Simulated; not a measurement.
# Molecular dynamics, with input and output: AlSiPH6O (part 1 of 2)

- system: AlSiPH6O
- method: RKS BLYP/6-31G*

The geometry comes from this level: PBE0-D4/def2-TZVP. Figures and captions count atoms from 1; the log counts them from 0 in places.

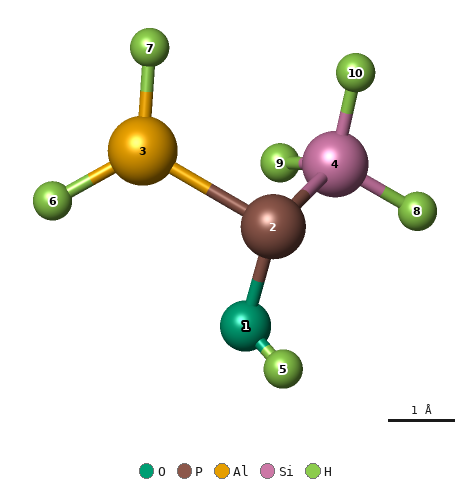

Fig. 1: The starting structure (ball-and-stick view, seen at a tilt; atoms are numbered from 1 in the order of the input). Sticks mark near contacts. Bond lengths as drawn: Al–H 1.58 to 1.59 Å, Al–P 2.32 Å, H–O 0.96 Å, H–Si 1.49 Å, O–P 1.68 Å and P–Si 2.25 Å.

## The input
```yaml
crystal:
  periodic: [false, false, false]
  atoms:
    - {symbol: O, position_ang: [-1.323491, 1.582986, -0.033978]}
    - {symbol: P, position_ang: [-0.787275, 0.212309, 0.774163]}
    - {symbol: Al, position_ang: [1.439347, 0.714381, 1.174888]}
    - {symbol: Si, position_ang: [-0.382262, -1.222982, -0.914596]}
    - {symbol: H, position_ang: [-2.265033, 1.692119, 0.123900]}
    - {symbol: H, position_ang: [1.960358, 2.207930, 1.107282]}
    - {symbol: H, position_ang: [2.357463, -0.506306, 1.602584]}
    - {symbol: H, position_ang: [-1.667878, -1.567490, -1.578437]}
    - {symbol: H, position_ang: [0.549994, -0.725093, -1.965794]}
    - {symbol: H, position_ang: [0.201779, -2.438955, -0.287213]}
basis:
  gaussian: {orbitals: "6-31G*"}
hamiltonian: {xc: {name: BLYP}}
md: {timestep: 1 fs, n_steps: 20, ensemble: nvt_nose_hoover, temperature: 500, initial_velocities: maxwell_boltzmann, seed: 295}
```

Launched with:
```bash
dft run in.yaml --threads 2 --pin off --events-out ev --progress --plain --max-ram 4352MiB
```

## Output
```
Functional definition: BLYP
  name "BLYP"
  cite "Becke, Phys. Rev. A 38, 3098 (1988) doi:10.1103/PhysRevA.38.3098"
  cite "Lee, Yang & Parr, Phys. Rev. B 37, 785 (1988) doi:10.1103/PhysRevB.37.785"
  parameter beta = 0.0042
  parameter a = 0.04918
  parameter b = 0.132
  parameter c = 0.2533
  parameter d = 0.349
  exchange = b88_x(beta = beta)
  correlation = lyp_c(a = a, b = b, c = c, d = d)
1027 factors; their error is unknown
mean field evaluation 1: about -25899.7719 eV, gradient 5.3e1 eV
mean field evaluation 2: about -25826.6056 eV, gradient 1.5e2 eV
mean field evaluation 4: about -25905.0736 eV, gradient 8.7e0 eV
mean field evaluation 8: about -25905.3606 eV, gradient 3.0e-1 eV
mean field evaluation 16: about -25905.3038 eV, gradient 8.2e-5 eV
mean field -25905.30379977 eV, -952.0023553960 hartree, gradient 2.5e-5 eV, S^2 0.000000; 0 other end points of the search recorded, 0 dependent functions left out
the calculation of the forces begins
reference -25905.30420533 eV, -952.0023703000 hartree; 28, 28 occupied and 56, 56 virtual orbitals, 1027 factors
md step     0: t =     0.00 fs  T =   500.0 K  F+E_penalty+E_count = -25905.30379977 eV  E_kin = 0.517040 eV  conserved = -25904.78675977 eV  (28 SCF iters)
these checks for a lower state are left out or cut short: starts, cluster_reference, orbital_swaps, neighbouring_geometries, increment
1027 factors; their error is unknown
mean field -25905.27864983 eV, -952.0014311529 hartree, gradient 2.7e-5 eV, S^2 0.000000; 0 other end points of the search recorded, 0 dependent functions left out
[... from here on the field's lines of each further geometry are left out, up to the last ...]
md step     1: t =     1.00 fs  T =   477.3 K  F+E_penalty+E_count = -25905.27864983 eV  E_kin = 0.493552 eV  conserved = -25904.78509884 eV  (28 SCF iters)
md step     2: t =     2.00 fs  T =   457.6 K  F+E_penalty+E_count = -25905.25861964 eV  E_kin = 0.473179 eV  conserved = -25904.78544608 eV  (29 SCF iters)
md step     3: t =     3.00 fs  T =   439.0 K  F+E_penalty+E_count = -25905.24017955 eV  E_kin = 0.453961 eV  conserved = -25904.78623689 eV  (29 SCF iters)
md step     4: t =     4.00 fs  T =   412.5 K  F+E_penalty+E_count = -25905.21236972 eV  E_kin = 0.426521 eV  conserved = -25904.78588945 eV  (29 SCF iters)
md step     5: t =     5.00 fs  T =   381.4 K  F+E_penalty+E_count = -25905.17963579 eV  E_kin = 0.394410 eV  conserved = -25904.78530165 eV  (27 SCF iters)
md step     6: t =     6.00 fs  T =   353.5 K  F+E_penalty+E_count = -25905.15079458 eV  E_kin = 0.365514 eV  conserved = -25904.78540758 eV  (29 SCF iters)
md step     7: t =     7.00 fs  T =   327.4 K  F+E_penalty+E_count = -25905.12445812 eV  E_kin = 0.338539 eV  conserved = -25904.78611394 eV  (28 SCF iters)
md step     8: t =     8.00 fs  T =   294.4 K  F+E_penalty+E_count = -25905.09044778 eV  E_kin = 0.304406 eV  conserved = -25904.78632058 eV  (28 SCF iters)
md step     9: t =     9.00 fs  T =   253.8 K  F+E_penalty+E_count = -25905.04703112 eV  E_kin = 0.262471 eV  conserved = -25904.78493655 eV  (28 SCF iters)
md step    10: t =    10.00 fs  T =   224.2 K  F+E_penalty+E_count = -25905.01487731 eV  E_kin = 0.231851 eV  conserved = -25904.78351138 eV  (28 SCF iters)
md step    11: t =    11.00 fs  T =   222.3 K  F+E_penalty+E_count = -25905.01366847 eV  E_kin = 0.229846 eV  conserved = -25904.78443534 eV  (29 SCF iters)
md step    12: t =    12.00 fs  T =   237.6 K  F+E_penalty+E_count = -25905.03086732 eV  E_kin = 0.245686 eV  conserved = -25904.78595216 eV  (29 SCF iters)
md step    13: t =    13.00 fs  T =   250.8 K  F+E_penalty+E_count = -25905.04434960 eV  E_kin = 0.259324 eV  conserved = -25904.78599141 eV  (29 SCF iters)
md step    14: t =    14.00 fs  T =   259.2 K  F+E_penalty+E_count = -25905.05214819 eV  E_kin = 0.268016 eV  conserved = -25904.78532799 eV  (28 SCF iters)
md step    15: t =    15.00 fs  T =   270.8 K  F+E_penalty+E_count = -25905.06369183 eV  E_kin = 0.280002 eV  conserved = -25904.78515061 eV  (28 SCF iters)
md step    16: t =    16.00 fs  T =   287.9 K  F+E_penalty+E_count = -25905.08165799 eV  E_kin = 0.297744 eV  conserved = -25904.78568188 eV  (29 SCF iters)
md step    17: t =    17.00 fs  T =   303.8 K  F+E_penalty+E_count = -25905.09814967 eV  E_kin = 0.314123 eV  conserved = -25904.78614563 eV  (29 SCF iters)
md step    18: t =    18.00 fs  T =   313.4 K  F+E_penalty+E_count = -25905.10704554 eV  E_kin = 0.324096 eV  conserved = -25904.78546068 eV  (28 SCF iters)
md step    19: t =    19.00 fs  T =   325.8 K  F+E_penalty+E_count = -25905.11849739 eV  E_kin = 0.336855 eV  conserved = -25904.78458539 eV  (28 SCF iters)
the calculation of the forces begins
reference -25905.14406596 eV, -951.9964852867 hartree; 28, 28 occupied and 56, 56 virtual orbitals, 1027 factors
1027 factors; their error is unknown
mean field evaluation 192: about -25905.1437 eV, gradient 5.3e-4 eV
mean field -25905.14366281 eV, -951.9964704714 hartree, gradient 8.6e-6 eV, S^2 0.000000; 1 other end points of the search recorded, 0 dependent functions left out
the calculation of the forces begins
reference -25905.14406596 eV, -951.9964852867 hartree; 28, 28 occupied and 56, 56 virtual orbitals, 1027 factors
md step    20: t =    20.00 fs  T =   349.4 K  F+E_penalty+E_count = -25905.14366281 eV  E_kin = 0.361356 eV  conserved = -25904.78573081 eV  (29 SCF iters)
```

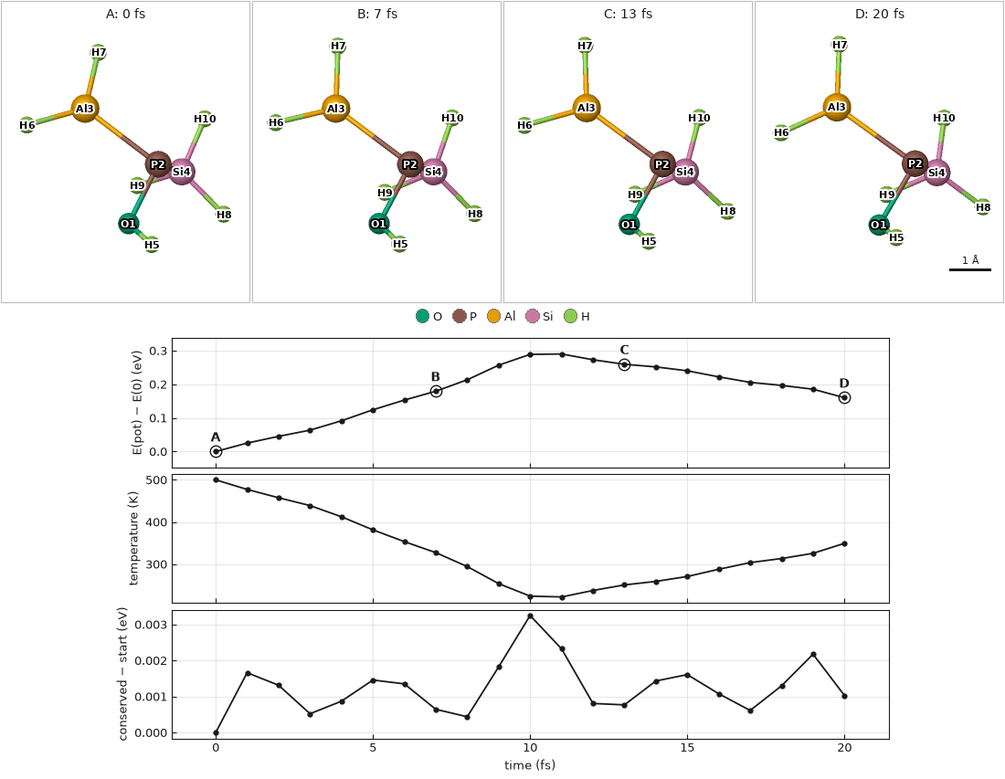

Fig. 2: Frames of the molecular dynamics (ball-and-stick, seen at a tilt) above the curves, on which the letters mark them. The trajectory kept here has 21 frames over 20 fs. The temperature starts at 500 K, ranges from 222 to 500 K and averages 277 K over the second half. The potential energy ends 0.160 eV above its first value. The conserved quantity stays within 0.0032 eV. After an unweighted best fit of the last frame on the first, the root-mean-square displacement is 0.29 Å, and H7 has moved furthest (0.48 Å).

```
Total energy: -25905.14406596 eV, -951.9964852867 hartree
Atom 0 at    -1.282019     1.658910    -0.076042 Å, force     1.015788    -1.150247    -0.083361 eV/Å
Atom 1 at    -0.830661     0.151115     0.786478 Å, force     0.152229     0.800824     0.342404 eV/Å
Atom 2 at     1.486368     0.737404     1.195581 Å, force    -0.615618    -0.162718     0.108743 eV/Å
Atom 3 at    -0.420645    -1.247423    -0.934404 Å, force     0.574738     0.492570    -0.268853 eV/Å
Atom 4 at    -2.094847     1.898820     0.375821 Å, force    -0.933177     0.420404     0.355611 eV/Å
Atom 5 at     1.898090     2.214027     0.874591 Å, force     0.079822     0.391474    -0.161990 eV/Å
Atom 6 at     2.505713    -0.151255     2.026529 Å, force     0.025511    -0.280531     0.019050 eV/Å
Atom 7 at    -1.551737    -1.881616    -1.638307 Å, force    -0.391118    -0.087289    -0.066144 eV/Å
Atom 8 at     0.343293    -0.385457    -1.880478 Å, force    -0.003585    -0.128865    -0.425632 eV/Å
Atom 9 at     0.521871    -2.292344    -0.468602 Å, force     0.095409    -0.295622     0.180172 eV/Å
Dipole moment:    -0.124705    -0.108342     0.083835 e Å
```

## Trajectory as extended XYZ (Å, eV, eV/Å), 21 frames, from step=0 to step=20
```
10
Properties=species:S:1:pos:R:3:forces:R:3 step=0 time_fs=0.0 energy=-25905.30380 temperature=500.0
O    -1.3235    1.5830   -0.0340    0.4871   0.9958  -0.7774
P    -0.7873    0.2123    0.7742    0.1133  -0.7991   0.8815
Al    1.4393    0.7144    1.1749    0.0889   0.0444   0.0283
Si   -0.3823   -1.2230   -0.9146    0.0130  -0.1405  -0.0957
H    -2.2650    1.6921    0.1239   -0.9162   0.0850   0.1694
H     1.9604    2.2079    1.1073    0.0726   0.1662   0.0127
H     2.3575   -0.5063    1.6026    0.1095  -0.1171   0.0632
H    -1.6679   -1.5675   -1.5784   -0.1410  -0.0631  -0.1242
H     0.5500   -0.7251   -1.9658    0.0983   0.0245  -0.1828
H     0.2018   -2.4390   -0.2872    0.0746  -0.1961   0.0249
10
Properties=species:S:1:pos:R:3:forces:R:3 step=1 time_fs=1.0 energy=-25905.27865 temperature=477.3
O    -1.3209    1.5835   -0.0333    0.8787   0.9366  -0.8869
P    -0.7890    0.2100    0.7714    0.0737  -0.7842   0.9749
Al    1.4399    0.7155    1.1752    0.1115  -0.1600   0.0722
Si   -0.3854   -1.2239   -0.9122    0.1562   0.0568  -0.1639
H    -2.2518    1.7096    0.1324   -1.2737   0.1269   0.2595
H     1.9754    2.1884    1.1049    0.0870   0.3815  -0.0171
H     2.3928   -0.4728    1.6313    0.0313  -0.1325   0.0388
H    -1.6350   -1.5836   -1.6037   -0.4195  -0.1240  -0.1769
H     0.5263   -0.6905   -1.9584    0.1910   0.0301  -0.2175
H     0.2128   -2.4302   -0.3040    0.1637  -0.3311   0.1169
10
Properties=species:S:1:pos:R:3:forces:R:3 step=2 time_fs=2.0 energy=-25905.25862 temperature=457.6
O    -1.3179    1.5845   -0.0332    0.5808   0.9603  -0.8667
P    -0.7906    0.2074    0.7690    0.0238  -0.7554   1.0627
Al    1.4406    0.7166    1.1755    0.1690  -0.3428   0.1257
Si   -0.3886   -1.2248   -0.9100    0.2778   0.1999  -0.2786
H    -2.2507    1.7283    0.1433   -0.9340   0.0715   0.2270
H     1.9914    2.1725    1.1023    0.0894   0.5514  -0.0469
H     2.4284   -0.4405    1.6604   -0.0676  -0.1247   0.0039
H    -1.6061   -1.6008   -1.6306   -0.6098  -0.1676  -0.1956
H     0.5045   -0.6556   -1.9531    0.2423   0.0154  -0.2088
H     0.2253   -2.4246   -0.3196    0.2284  -0.4079   0.1775
10
Properties=species:S:1:pos:R:3:forces:R:3 step=3 time_fs=3.0 energy=-25905.24018 temperature=439.0
O    -1.3144    1.5861   -0.0335   -0.1530   1.0553  -0.7398
P    -0.7923    0.2046    0.7669   -0.0336  -0.7100   1.1419
Al    1.4413    0.7176    1.1759    0.2644  -0.4648   0.1837
Si   -0.3916   -1.2257   -0.9078    0.3569   0.2553  -0.4563
H    -2.2585    1.7476    0.1564   -0.1526  -0.0718   0.0968
H     2.0081    2.1618    1.0993    0.0684   0.6464  -0.0744
H     2.4633   -0.4094    1.6896   -0.1791  -0.1039  -0.0385
H    -1.5831   -1.6197   -1.6594   -0.6743  -0.1777  -0.1531
H     0.4850   -0.6206   -1.9498    0.2504  -0.0247  -0.1576
H     0.2401   -2.4229   -0.3335    0.2526  -0.4041   0.1972
10
Properties=species:S:1:pos:R:3:forces:R:3 step=4 time_fs=4.0 energy=-25905.21237 temperature=412.5
O    -1.3111    1.5884   -0.0344   -0.8552   1.1420  -0.5819
P    -0.7939    0.2016    0.7651   -0.0955  -0.6414   1.2073
Al    1.4421    0.7184    1.1763    0.3945  -0.5000   0.2403
Si   -0.3945   -1.2265   -0.9057    0.3902   0.2116  -0.6964
H    -2.2678    1.7663    0.1705    0.6015  -0.2299  -0.0507
H     2.0256    2.1574    1.0955    0.0171   0.6510  -0.0974
H     2.4966   -0.3794    1.7183   -0.2929  -0.0803  -0.0842
H    -1.5665   -1.6403   -1.6897   -0.6120  -0.1468  -0.0396
H     0.4679   -0.5858   -1.9480    0.2224  -0.0891  -0.0745
H     0.2572   -2.4251   -0.3456    0.2299  -0.3169   0.1771
10
Properties=species:S:1:pos:R:3:forces:R:3 step=5 time_fs=5.0 energy=-25905.17964 temperature=381.4
O    -1.3083    1.5913   -0.0355   -1.2346   1.1503  -0.4548
P    -0.7956    0.1984    0.7638   -0.1581  -0.5460   1.2539
Al    1.4430    0.7191    1.1768    0.5476  -0.4445   0.2900
Si   -0.3973   -1.2272   -0.9039    0.3929   0.0850  -0.9770
H    -2.2714    1.7828    0.1841    1.0351  -0.3364  -0.1507
H     2.0431    2.1592    1.0909   -0.0641   0.5693  -0.1147
H     2.5270   -0.3501    1.7463   -0.3985  -0.0624  -0.1283
H    -1.5558   -1.6622   -1.7204   -0.4577  -0.0803   0.1303
H     0.4529   -0.5518   -1.9469    0.1719  -0.1702   0.0233
H     0.2766   -2.4303   -0.3559    0.1654  -0.1647   0.1280
```

Run time: the run behind this (10 atoms in its input) needed 42 s (wall time) on 2 threads of Arm Neoverse V1. The host was shared, so the time is rough. The program was a development build.
